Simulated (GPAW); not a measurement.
Consider CdCl2 (R-3m).

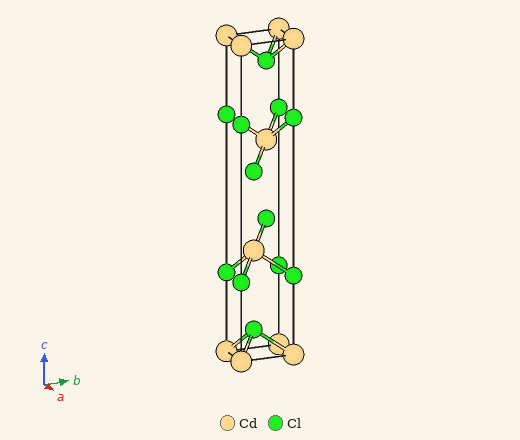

The structure (cadmium orange, chlorine green). Bonds to atoms that aren't drawn are left out. Some periodic images of atoms are drawn too.

```xyz
3
Lattice="1.9250 1.1114 5.8200 -1.9250 1.1114 5.8200 0.0000 -2.2228 5.8200" Properties=species:S:1:pos:R:3 pbc="T T T"
Cd    0.0000    0.0000    0.0000
Cl    0.0000    0.0000   13.0950
Cl    0.0000    0.0000    4.3650
```

Absorber: atom 2, with 3 Cd at 2.66 Å (pyramidal, site symmetry 3m). Method: GPAW, LDA, full core hole (charged cell), 9-atom cell with 6.2 Å between holes, 3×4×4 k points, dipole transitions, Gaussian full width 0.9 eV up to 4 eV, rising linearly to 3.5 eV at 25 eV.

The database entry behind the starting cell has ideal inner coordinates that were not refined, so it need not match the best structure at ambient conditions.

Q: What does the Cl K edge look like?

Main maxima up to 24 eV above the zero (height): 1.5 eV (2.39), 5.8 eV (1.91) and 17.0 eV (1.46). A K edge sees empty p states on the absorber. The total-energy difference plus the lowest empty eigenvalue puts the zero at 2825.34 eV. One term is added: -17.80 eV, since the hole is spin-paired here and a spin-polarised one costs that much less in the free atom (computed apart). The photon energy is then 2807.54 eV. The functional and the charged cell's background leave an error in such absolute values: in the free atom LDA prices this hole 9.7 eV below PBE (computed apart), and PBE is itself good to a few eV.

The Cl K spectrum (energy from the lowest empty level; intensity scaled to a mean of 1 over the first 20 eV; polarised curves are means over the symmetry-equivalent atoms):

| E (eV) | isotropic | ε ⊥ c | ε ∥ c |
| --- | --- | --- | --- |
| -2.0 | 0.00 | 0.00 | 0.00 |
| -0.5 | 0.00 | 0.00 | 0.01 |
| 1.0 | 1.19 | 1.14 | 1.27 |
| 2.5 | 0.20 | 0.26 | 0.07 |
| 4.0 | 0.64 | 0.50 | 0.91 |
| 5.5 | 1.80 | 2.23 | 0.95 |
| 7.0 | 1.71 | 1.44 | 2.25 |
| 8.5 | 0.67 | 0.51 | 0.98 |
| 10.0 | 0.50 | 0.46 | 0.57 |
| 11.5 | 0.59 | 0.54 | 0.68 |
| 13.0 | 0.63 | 0.65 | 0.60 |
| 14.5 | 0.91 | 1.00 | 0.74 |
| 16.0 | 1.33 | 1.43 | 1.13 |
| 17.5 | 1.44 | 1.42 | 1.48 |
| 19.0 | 1.18 | 1.11 | 1.33 |
| 20.5 | 1.03 | 1.03 | 1.03 |
| 22.0 | 1.03 | 1.00 | 1.08 |
| 23.5 | 1.03 | 1.00 | 1.10 |
| 25.0 | 1.09 | 1.14 | 1.00 |
| 26.5 | 1.25 | 1.35 | 1.06 |
| 28.0 | 1.35 | 1.43 | 1.18 |
| 29.5 | 1.28 | 1.29 | 1.27 |
| 31.0 | 1.20 | 1.12 | 1.35 |

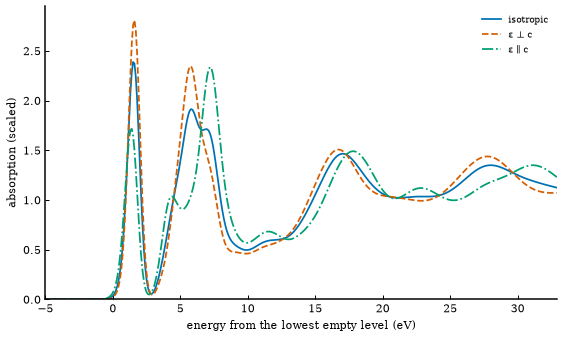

The Cl K edge.

The holes are only 6.2 Å apart, so the shape is probably not converged with cell size; no larger cell was run here. The mesh is coarse (0.36 Å⁻¹ between points), so small maxima may be mesh ripples. The structure is a published determination, not relaxed.

Wall times of the underlying runs (GPAW, LDA, CdCl2, cutoff 430 eV), all on 4 MPI ranks of Intel Xeon Platinum 8488C (Sapphire Rapids), shared host:

| run | atoms | k-mesh | spectrum's k-mesh | empty bands | core hole | wall time |
| --- | --- | --- | --- | --- | --- | --- |
| SCF | 3 | 8×8×8 | – | – | – | 25 s |
| core-level spectrum | 9 | 3×3×3 | 3×4×4 | 136 | FCH | 60 s |

[Banner, clock and machine lines of the logs are left out without a mark of their own.]

[Logs are printed without paths, hosts, clocks, repeated set-up lines and the standing remarks that a program may print on its own settings, such as how far it seeks lower states.]

[Hosts, paths, dates, database ids (printed as entryN), source tags and the programs' standing remarks are cut or masked in the printed files.]

[Lists of maxima count a maximum above −3 eV only where it reaches 4 % of the highest in the window and stands out from its surroundings by 2 % of it (1.5 % where it reaches 55 %); shoulders and weaker maxima are passed over, and of the rest the first, up to two pre-edge ones and the few strongest are named.]
